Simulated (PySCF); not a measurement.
# C2H3ClO (acetyl chloride) at SVWN5/cc-pVDZ

Aim: the vertical singlet–triplet gap of C2H3ClO (acetyl chloride) at SVWN5/cc-pVDZ, from 2 runs. Input form: a Python script.

The results are computed with PySCF 2.14.0.

1 further run of the same task is left out (set aside as unsound or not needed).

### 1 Starting point

C2H3ClO has 7 atoms, charge 0, and is taken as a singlet. As SMILES, `CC(=O)Cl`. Geometry: relaxed at GFN2-xTB.

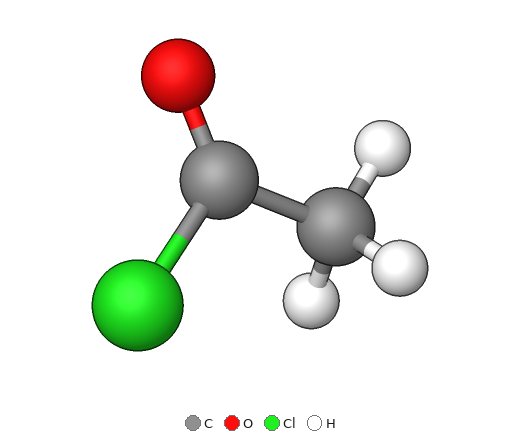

The structure, seen from a chosen angle (carbon grey, oxygen red, chlorine green, hydrogen white).

### 2 The energy at SVWN5/cc-pVDZ

File job.py:

```python
from pyscf import gto, dft

mol = gto.Mole()
mol.atom = '''
C      0.264543     1.256857     0.200254
C      0.036547    -1.537500     0.041744
O      1.288699    -3.105822     1.024628
Cl    -2.514375    -2.451731    -1.942960
H      1.816556     1.751304     1.452765
H     -1.493734     2.059197     0.899547
H      0.601783     2.027695    -1.675979
'''
mol.unit = 'bohr'
mol.max_memory = 1860
mol.spin = 0
mol.basis = 'cc-pvdz'
mol.verbose = 3
mol.build()

mf = dft.RKS(mol, xc='svwn')
mf.conv_tol = 1e-10
mf.grids.level = 5
mf.kernel()
if not mf.converged:
    mf = mf.newton().run(mf.mo_coeff, mf.mo_occ)

etot = mf.e_tot
print('Final energy', etot)
```

Launch:

```sh
$ OMP_NUM_THREADS=1 python job.py
```

Log:

```text
converged SCF energy = -610.716413913947
Final energy -610.7164139139475
```

It took 8.7 s on 1 thread of Arm Neoverse V2, shared host; peak memory 0.26 GiB.

### 3 The triplet, same level

File input.xyz:

```xyz
7
C2H3ClO
C      0.139990     0.665100     0.105970
C      0.019340    -0.813610     0.022090
O      0.681950    -1.643530     0.542210
Cl    -1.330550    -1.297400    -1.028170
H      0.961280     0.926750     0.768770
H     -0.790450     1.089680     0.476020
H      0.318450     1.073010    -0.886890
```

File input.py:

```python
from pyscf import gto, dft

mol = gto.Mole()
mol.atom = 'input.xyz'
mol.verbose = 4
mol.spin = 2
mol.max_memory = 1860
mol.basis = 'cc-pvdz'
mol.charge = 0
mol.build()

mf = dft.UKS(mol)
mf.xc = 'svwn'
mf.grids.level = 5
mf.conv_tol = 1e-10
mf.kernel()
if not mf.converged:
    mf = mf.newton().run(mf.mo_coeff, mf.mo_occ)

e_final = mf.e_tot
print('Final energy', e_final)
```

Launch:

```sh
$ OMP_NUM_THREADS=1 python input.py
```

Log:

```text
PySCF version 2.14.0

[INPUT] num. atoms = 7
[INPUT] num. electrons = 40
[INPUT] charge = 0
[INPUT] spin (= nelec alpha-beta = 2S) = 2
[INPUT] symmetry False subgroup None
[INPUT] Mole.unit = angstrom
[INPUT] Symbol           X                Y                Z      unit          X                Y                Z       unit  Magmom
[INPUT]  1 C      0.139990000000   0.665100000000   0.105970000000 AA    0.264542760178   1.256856845448   0.200254277420 Bohr   0.0
[INPUT]  2 C      0.019340000000  -0.813610000000   0.022090000000 AA    0.036547303249  -1.537500072207   0.041744050092 Bohr   0.0
[INPUT]  3 O      0.681950000000  -1.643530000000   0.542210000000 AA    1.288698730647  -3.105821577506   1.024628402000 Bohr   0.0
[INPUT]  4 Cl    -1.330550000000  -1.297400000000  -1.028170000000 AA   -2.514375095040  -2.451730674011  -1.942959709494 Bohr   0.0
[INPUT]  5 H      0.961280000000   0.926750000000   0.768770000000 AA    1.816555929022   1.751303685941   1.452764752782 Bohr   0.0
[INPUT]  6 H     -0.790450000000   1.089680000000   0.476020000000 AA   -1.493734015162   2.059196763416   0.899547429815 Bohr   0.0
[INPUT]  7 H      0.318450000000   1.073010000000  -0.886890000000 AA    0.601783284368   2.027695028920  -1.675979202616 Bohr   0.0

nuclear repulsion = 150.332039844467
number of shells = 29
number of NR pGTOs = 140
number of NR cGTOs = 75
basis = cc-pvdz
ecp = {}

******** <class 'pyscf.dft.uks.UKS'> ********
method = UKS
initial guess = minao
damping factor = 0
level_shift factor = 0
DIIS = <class 'pyscf.scf.diis.CDIIS'>
diis_start_cycle = 1
diis_space = 8
diis_damp = 0
SCF conv_tol = 1e-10
SCF conv_tol_grad = None
SCF max_cycles = 50
direct_scf = True
direct_scf_tol = 1e-13
number electrons alpha = 21  beta = 19
XC library pyscf.dft.libxc version 7.0.0
    S. Lehtola, C. Steigemann, M. J.T. Oliveira, and M. A.L. Marques.,  SoftwareX 7, 1–5 (2018)
XC functionals = svwn
    P. A. M. Dirac.,  Math. Proc. Cambridge Philos. Soc. 26, 376 (1930)
    F. Bloch.,  Z. Phys. 57, 545 (1929)
    S. H. Vosko, L. Wilk, and M. Nusair.,  Can. J. Phys. 58, 1200 (1980)
radial grids:
    Treutler-Ahlrichs [JCP 102, 346 (1995); DOI:10.1063/1.469408] (M4) radial grids

becke partition: Becke, JCP 88, 2547 (1988); DOI:10.1063/1.454033
pruning grids: <function nwchem_prune>
grids dens level: 5
symmetrized grids: False
atomic radii adjust function: <function treutler_atomic_radii_adjust>
small_rho_cutoff = 0
Set gradient conv threshold to 1e-05
tot grids = 242608
init E= -611.091105271072
[... the frontier-level lines of each cycle are left out ...]


cycle= 1 E= -610.238083061798  delta_E= 0.853  |g|= 0.699  |ddm|= 2.02


cycle= 2 E= -606.495003586164  delta_E= 3.74  |g|= 2.49  |ddm|= 8.11


cycle= 3 E= -610.408688345951  delta_E= -3.91  |g|= 0.471  |ddm|= 7.97


cycle= 4 E= -610.486932413688  delta_E= -0.0782  |g|= 0.335  |ddm|= 0.607


cycle= 5 E= -610.527928208029  delta_E= -0.041  |g|= 0.123  |ddm|= 0.244


cycle= 6 E= -610.534530725109  delta_E= -0.0066  |g|= 0.0575  |ddm|= 0.205


cycle= 7 E= -610.536417050036  delta_E= -0.00189  |g|= 0.0144  |ddm|= 0.0719


cycle= 8 E= -610.536509591771  delta_E= -9.25e-05  |g|= 0.00323  |ddm|= 0.0139


cycle= 9 E= -610.536515071323  delta_E= -5.48e-06  |g|= 0.00103  |ddm|= 0.00542


cycle= 10 E= -610.536515715547  delta_E= -6.44e-07  |g|= 0.000205  |ddm|= 0.0016


cycle= 11 E= -610.536515736545  delta_E= -2.1e-08  |g|= 4.06e-05  |ddm|= 0.000317


cycle= 12 E= -610.536515737443  delta_E= -8.97e-10  |g|= 1.49e-05  |ddm|= 6.55e-05


cycle= 13 E= -610.536515737577  delta_E= -1.34e-10  |g|= 2.54e-06  |ddm|= 1.85e-05


cycle= 14 E= -610.536515737578  delta_E= -1.36e-12  |g|= 2.06e-06  |ddm|= 5.37e-06


Extra cycle  E= -610.536515737568  delta_E= 1.02e-11  |g|= 4.65e-06  |ddm|= 8.78e-06
converged SCF energy = -610.536515737568  <S^2> = 2.0022689  2S+1 = 3.0015122
Final energy -610.5365157375678
```

Wall time 17 s (1 thread of Arm Neoverse V2, shared host); peak memory 0.26 GiB.

### 4 Outcome

Level: SVWN5/cc-pVDZ.

| quantity | value |
| --- | --- |
| singlet: total energy | -610.71641 Eh |
| singlet: dipole moment | 2.64 D |
| singlet: HOMO energy | -6.88 eV |
| singlet: LUMO energy | -2.06 eV |
| singlet: HOMO–LUMO gap | 4.81 eV |
| triplet: total energy | -610.53652 Eh |
| triplet: dipole moment | 1.69 D |
| triplet: HOMO energy (highest over α and β) | -2.10 eV |
| triplet: ⟨S²⟩ | 2.002 |
| vertical energy of the triplet above the singlet | 4.895 eV |

At this shape the triplet lies 4.90 eV (113 kcal/mol) above the singlet. Mulliken charges (singlet) run from -0.10 on C1 to +0.11 on H7.
